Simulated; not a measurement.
# Cost against accuracy in the optics of TiO2 (model structure)

Settings are changed, step by step, from a base run on TiO2 (model structure). The structure is a model built here, which may or may not match a known phase. The cell given below was relaxed beforehand with the program.

Main program and level: unnamed code; DFT, PBE, plane-wave PAW, default files, scalar-relativistic, independent-particle optical response without local fields.

**1. The starting structure**

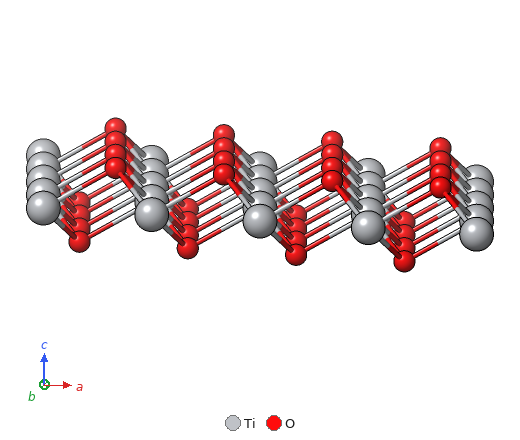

The starting structure, seen nearly edge on (titanium light grey, oxygen red). 4×4×1 cells are drawn. Some periodic images of atoms are drawn too.

The cell holds 3 atoms: 1 Ti and 2 O. Its edges and angles: a = 2.989 Å, b = 2.989 Å, c = 28.414 Å, α = 90.0°, β = 90.0°, γ = 120.0°. All S replaced by O in a single layer of TiS2. Vacuum lies along c.

**2. Spectrum**

The spectrum is a sum over vertical transitions between filled and empty bands at the fixed density, so many empty bands are needed.

Contents of input.yaml:

```yaml
crystal:
  lattice:
    - [2.9891944467, 0.0, 0.0]
    - [-1.4945972233, 2.5887183277, 0.0]
    - [0.0, 0.0, 28.4144892136]
  atoms:
    - { symbol: Ti, position: [0.0, 0.0, 0.3316529792] }
    - { symbol: O, position: [0.3333333333, 0.6666666667, 0.2976892038] }
    - { symbol: O, position: [0.6666666667, 0.3333333333, 0.3656167546] }
  periodic: [true, true, false]
kpoints:
  mp_grid: { grid: [10, 10, 1] }
scf:
  occupations: { method: fixed }
hamiltonian:
  xc: pbe
  pseudopotentials: { kind: paw }
output:
  optics:
    e_range: [0, 20]
    de: 0.05
    sigma: 0.1
    nscf_kmesh: { grid: [18, 18, 1] }
    bands: { spectra_wanted_up_to: 20 }
```

Command:

```sh
$ dft run input.yaml --threads 4 --pin off --max-ram 8192MiB --backend cpu --events-out ev --progress --plain --runs-dir out
```

Numbers of over 12 decimals in the logs are rounded to 6 here.

The program printed:

```text
[...]
Crystal: 3 atoms, lattice volume = 219.877 Å³
Basis set: ecut = 420 eV, 4199 PW (Γ)
Bands: 16, of which v1, the nominal top of the filled ones, is band 12 counted from 1 (11 counted from 0)
[...]
Space group: P-3m1 (ITA 164), of the structure as read, at distance tolerance 6.0e-5 Å
k-points: 14 of 100
[...]
preconditioner: auto → none  [insulator: Δε(μ)=2.705 eV  Ē_g=9.918 eV  n_scr=16 (ndim 8)  ℏωp=10.0 eV  f_vac=0.825  ε∞_Penn≈2.0]
[...]
SCF 1 converged in 10 iterations: F = -3638.318487 eV  dr2 = 2.09e-12
[...]
SCF converged after 10 iterations
Free energy (F): -3638.318487 eV
[...]
Fermi energy:    -8.301187 eV
[...]
(head of the table of spectra)
# eps_inf(xx yy zz) = 2.018423 2.018423 1.541634
# eps_inf_bands = all
# eps_inf_summed_bands(xx yy zz) = 2.000835 2.000835 1.522706
# eps_inf_completed(xx yy zz) = 2.018423 2.018423 1.541634
# k_sum = mesh_cells
# eps2_relative_error = 0.0009
# eps_inf_relative_error = 0.0045
# f_sum_n_eff(xx yy zz) = 13.241976 13.241976 12.992114 of n_electrons = 24.000000
# f_sum_n_eff_momentum_only(xx yy zz) = 11.239613 11.239613 11.177301
# n_bands = 61
# n_bands_set_by = photon_energy
# valid_up_to_ev = 26.722974
# evaluated_top_ev = 88.200000
# all_electron_strengths = true
# band_completion = completed
# lanczos_steps = 6
# wanted_up_to_ev = 20.000000
# change_inside_cells = 0.0007 (estimated)
```

Wall time 18 s (4 threads of Intel Xeon 6975P-C (Granite Rapids), shared host); peak memory 1.1 GiB.

Read-outs, printed or worked out from the files:

```
static polarisability along x                         : 2.303 Å
onset (0.5 % absorbance, or the direct gap if higher) : 2.891 eV
strongest absorbance peak                             : 7.161 eV
peak absorbance                                       : 18.14 %
least direct gap on the mesh                          : 2.891 eV
bands summed                                          : 61
spectra valid up to                                   : 26.72 eV
program's estimate of the k-sum error in Im epsilon   : 0.09 %
electrons in the f-sum                                : 13.24
```

The absorbance of the free sheet, E ∥ x or y has structure finer than the step of the table below, so its rows give means over 1 eV, whole bins alone (the curve runs from 0 to 20 eV). Peaks (eV: height): 3.7: 7.12, 4.4: 12.9, 5.5: 9.51, 6.0: 16.6, 7.2: 18.1, 8.0: 15.8, 9.8: 8.50.

The absorbance of the free sheet, E ∥ x or y by photon energy; means over each step:

```tsv
photon energy (eV)	absorbance of the free sheet, E ∥ x or y (%)
2	0
3	2.72
4	7.43
5	7.28
6	10.3
7	14.7
8	8.68
9	4.22
10	3.63
11	0.983
12	1.21
13	1.72
14	2.57
15	3.70
16	4.25
17	4.75
18	5.42
19	5.57
```

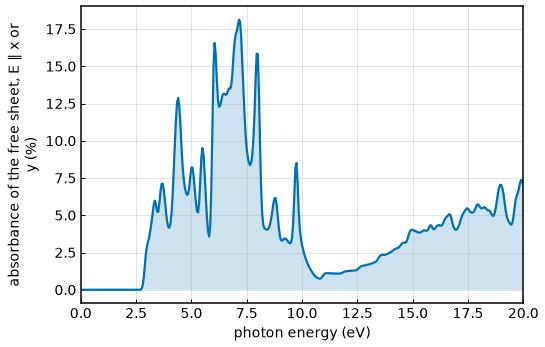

Absorbance of the free sheet, E ∥ x or y, plotted against photon energy.

**3. Scissors of 0.8 eV**

A scissors shift moves all empty bands up rigidly, as a cheap stand-in for the quasiparticle correction.

input.yaml, as its differences from that of step 2:

```diff
@@ -22,2 +22,3 @@
     sigma: 0.1
+    scissors: 0.8
     nscf_kmesh: { grid: [18, 18, 1] }
```

The program printed:

```text
[...]
Crystal: 3 atoms, lattice volume = 219.877 Å³
Basis set: ecut = 420 eV, 4199 PW (Γ)
Bands: 16, of which v1, the nominal top of the filled ones, is band 12 counted from 1 (11 counted from 0)
[...]
k-points: 14 of 100
[...]
SCF 1 converged in 10 iterations: F = -3638.318487 eV  dr2 = 2.09e-12
[...]
SCF converged after 10 iterations
Free energy (F): -3638.318487 eV
[...]
Fermi energy:    -8.301187 eV
[...]
(head of the table of spectra)
# eps_inf(xx yy zz) = 1.890432 1.890432 1.487845
# eps_inf_bands = all
# eps_inf_summed_bands(xx yy zz) = 1.871999 1.871999 1.467581
# eps_inf_completed(xx yy zz) = 1.890432 1.890432 1.487845
# k_sum = mesh_cells
# eps2_relative_error = 0.0009
# eps_inf_relative_error = 0.0043
# f_sum_n_eff(xx yy zz) = 13.072712 13.072712 12.752535 of n_electrons = 24.000000
# f_sum_n_eff_momentum_only(xx yy zz) = 11.096640 11.096640 10.998747
# n_bands = 58
# n_bands_set_by = photon_energy
# valid_up_to_ev = 26.347505
# evaluated_top_ev = 88.600000
# all_electron_strengths = true
# band_completion = completed
# lanczos_steps = 7
# wanted_up_to_ev = 20.000000
# change_inside_cells = 0.0008 (estimated)
```

The job ended after 15 s (4 threads; peak memory 1.1 GiB; 48 s of CPU time).

Numbers from this step:

```
static polarisability along x                         : 2.013 Å
onset (0.5 % absorbance, or the direct gap if higher) : 3.691 eV
strongest absorbance peak                             : 7.960 eV
peak absorbance                                       : 19.71 %
least direct gap on the mesh                          : 3.691 eV
bands summed                                          : 58
spectra valid up to                                   : 26.35 eV
electrons in the f-sum                                : 13.07
```

The absorbance of the free sheet has structure finer than the step of the table below, so its rows give means over 1 eV, whole bins alone (the curve runs from 0 to 20 eV). Peaks (eV: height): base run 3.7: 7.12, 4.4: 12.9, 5.5: 9.51, 6.0: 16.6, 7.2: 18.1, 8.0: 15.8, 9.8: 8.50; scissors of 0.8 eV 4.5: 8.52, 5.2: 14.8, 6.3: 10.7, 6.8: 18.3, 8.0: 19.7, 8.8: 17.1, 10.6: 9.13.

The runs together. The absorbance of the free sheet by photon energy; means over each step:

```tsv
photon energy (eV)	base run (%)	scissors of 0.8 eV (%)
2	0	0
3	2.72	4.1e-4
4	7.43	4.90
5	7.28	9.19
6	10.3	8.07
7	14.7	12.7
8	8.68	15.1
9	4.22	8.59
10	3.63	4.60
11	0.983	3.02
12	1.21	1.09
13	1.72	1.37
14	2.57	2.00
15	3.70	2.88
16	4.25	4.06
17	4.75	4.65
18	5.42	5.02
19	5.57	5.61
```

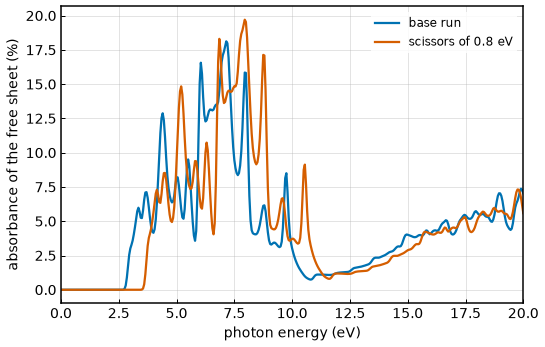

Absorbance of the free sheet, plotted against photon energy.

The static polarisability goes from 2.30 to 2.01 Å, the least direct gap goes from 2.89 to 3.69 eV, the onset goes from 2.89 to 3.69 eV and the strongest peak goes from 7.16 to 7.96 eV, at about the same cost.

**4. Functional PBEsol**

Another local or semilocal functional on the same cell shows how much of the result is the choice of functional.

This step: DFT, PBEsol, plane-wave PAW, default files, scalar-relativistic, independent-particle optical response without local fields.

input.yaml, as its differences from that of step 3:

```diff
@@ -15,3 +15,3 @@
 hamiltonian:
-  xc: pbe
+  xc: pbesol
   pseudopotentials: { kind: paw }
@@ -22,3 +22,2 @@
     sigma: 0.1
-    scissors: 0.8
     nscf_kmesh: { grid: [18, 18, 1] }
```

The program printed:

```text
[...]
Crystal: 3 atoms, lattice volume = 219.877 Å³
Basis set: ecut = 420 eV, 4199 PW (Γ)
Bands: 16, of which v1, the nominal top of the filled ones, is band 12 counted from 1 (11 counted from 0)
[...]
k-points: 14 of 100
[...]
SCF 1 converged in 11 iterations: F = -3599.396152 eV  dr2 = 4.89e-12
[...]
SCF converged after 11 iterations
Free energy (F): -3599.396152 eV
[...]
Fermi energy:    -8.350378 eV
[...]
(head of the table of spectra)
# eps_inf(xx yy zz) = 2.032136 2.032136 1.543772
# eps_inf_bands = all
# eps_inf_summed_bands(xx yy zz) = 2.014805 2.014805 1.525130
# eps_inf_completed(xx yy zz) = 2.032136 2.032136 1.543772
# k_sum = mesh_cells
# eps2_relative_error = 0.0008
# eps_inf_relative_error = 0.0045
# f_sum_n_eff(xx yy zz) = 13.314050 13.314050 13.072990 of n_electrons = 24.000000
# f_sum_n_eff_momentum_only(xx yy zz) = 11.335443 11.335443 11.274983
# n_bands = 61
# n_bands_set_by = photon_energy
# valid_up_to_ev = 26.753042
# evaluated_top_ev = 88.000000
# all_electron_strengths = true
# band_completion = completed
# lanczos_steps = 6
# wanted_up_to_ev = 20.000000
# change_inside_cells = 0.0007 (estimated)
```

Elapsed: 14 s, on 4 threads; peak memory 1.1 GiB; 48 s of CPU time.

Read-outs, printed or worked out from the files:

| Quantity | Value |
| --- | --- |
| static polarisability along x | 2.334 Å |
| onset (0.5 % absorbance, or the direct gap if higher) | 2.865 eV |
| strongest absorbance peak | 7.213 eV |
| peak absorbance | 17.94 % |
| least direct gap on the mesh | 2.865 eV |
| bands summed | 61 |
| spectra valid up to | 26.75 eV |
| program's estimate of the k-sum error in Im epsilon | 0.08 % |
| electrons in the f-sum | 13.31 |

The absorbance of the free sheet has structure finer than the step of the table below, so its rows give means over 1 eV, whole bins alone (the curve runs from 0 to 20 eV). Peaks (eV: height): base run 3.7: 7.12, 4.4: 12.9, 5.5: 9.51, 6.0: 16.6, 7.2: 18.1, 8.0: 15.8, 9.8: 8.50; functional PBEsol 4.4: 13.0, 5.5: 9.44, 6.1: 16.5, 7.2: 17.9, 8.1: 16.1, 9.8: 8.48, 18.9: 7.19.

The runs together. The absorbance of the free sheet by photon energy; means over each step:

```tsv
photon energy (eV)	base run (%)	functional PBEsol (%)
2	0	0
3	2.72	2.87
4	7.43	7.56
5	7.28	7.22
6	10.3	10.2
7	14.7	14.8
8	8.68	8.99
9	4.22	4.34
10	3.63	3.86
11	0.983	1.06
12	1.21	1.23
13	1.72	1.72
14	2.57	2.68
15	3.70	3.87
16	4.25	4.30
17	4.75	4.86
18	5.42	5.49
19	5.57	5.72
```

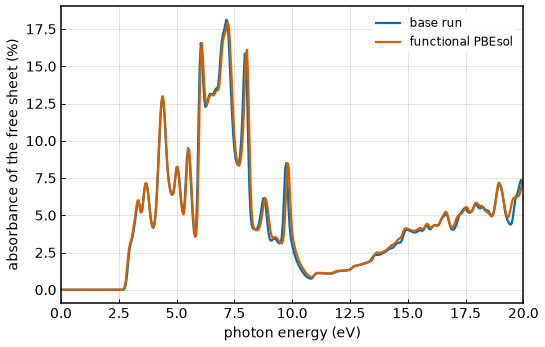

Absorbance of the free sheet, plotted against photon energy.

The static polarisability goes from 2.30 to 2.33 Å, the least direct gap goes from 2.89 to 2.87 eV, the onset goes from 2.89 to 2.87 eV and the strongest peak goes from 7.16 to 7.21 eV, in 75 % of the base run's time.

**5. The ladder**

Times are for 4 threads of Intel Xeon 6975P-C (Granite Rapids), shared host. The series side by side:

```tsv
no.	run	static polarisability along x (Å)	onset (0.5 % absorbance, or the direct gap if higher) (eV)	strongest absorbance peak (eV)	time	memory (GiB)
1	spectrum	2.303	2.891	7.161	18 s	1.1
2	scissors of 0.8 eV	2.013	3.691	7.960	15 s	1.1
3	functional PBEsol	2.334	2.865	7.213	14 s	1.1
```

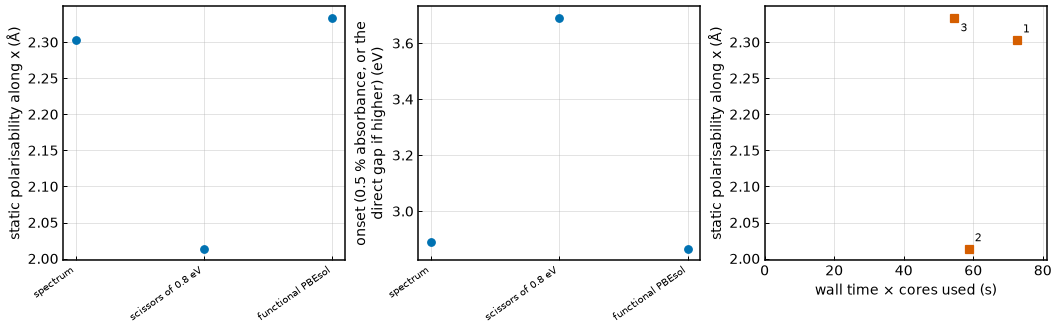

The series as plots; the last panel sets the first result against cost, with the runs numbered as in the table.

**6. Outcome**

- static polarisability along x: 2.30 Å
- onset (0.5 % absorbance, or the direct gap if higher): 2.89 eV
- strongest absorbance peak: 7.16 eV
- peak absorbance: 18.1 %

What this shows: The static polarisability moves most in “scissors of 0.8 eV” (-13 %) and “functional PBEsol” (+1 %). Lines 0.1 eV wide carry a tail of absorption under the direct gap, past the threshold already at 2.82 eV. Across the runs of step 5 the static polarisability along x runs from 2.01 Å (scissors of 0.8 eV) to 2.33 Å (functional PBEsol). Excitons and phonon-assisted transitions are missing, and so are local fields; PBE gaps are as a rule too small, which pulls the onset down and the polarisability up. In the base run ε includes the program's bounded estimate of what the bands above those summed add. In the base run the cell is 28.4 Å high, and the in-plane polarisability is (ε − 1) times that height over 4π; a run in another cell uses its own height.

[Logs are printed without paths, hosts, clocks, repeated set-up lines and the standing remarks that a program may print on its own settings, such as how far it seeks lower states.]

[Hosts, paths, dates, database ids (printed as entryN), source tags and the programs' standing remarks are cut or masked in the printed files.]
